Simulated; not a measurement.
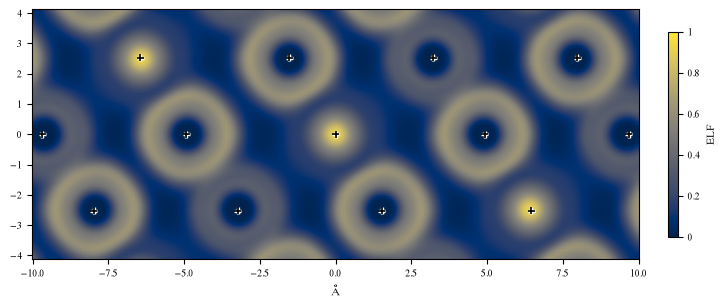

The ELF on a plane through atoms (crosses mark nuclei in the plane).

These are results of DFT PBEsol, scalar-relativistic, plane waves, PAW, not measurements.

Candidates:
A. CdSnTe$_{2}$, a = 4.36 Å, b = 4.36 Å, c = 19.36 Å, α = 90.00°, β = 90.00°, γ = 120.00°. Space group R-3m; a structure from a database of computed crystals, not necessarily the ambient phase; computed pressure about 5 GPa in this cell.
B. Li$_{2}$Pd, a = 4.31 Å, b = 4.31 Å, c = 2.52 Å, α = 90.00°, β = 90.00°, γ = 120.00°. Space group P6/mmm; computed pressure about 2 GPa in this cell.

Question: Which system is this?

Answer: Candidate A: CdSnTe$_{2}$ on the (110) plane of the conventional cell, which holds Cd, Sn and Te. Cd–Te (2.95 Å): the ELF is about 0.40 at the midpoint and 0.15 at its lowest between the atoms. Sn–Te (3.04 Å): the ELF peaks at about 0.60 in the valence shell of Te, 1.3 Å from its nucleus, and drops to about 0.35 between the two atoms.

Time and hardware: of two timed runs behind this (PBEsol single point; inputs of 3 to 4 atoms), the shorter took 17 s of wall time and the longer 60 s, on 1 to 2 threads of Arm Neoverse N1. The hosts were shared, and the program was a development build.
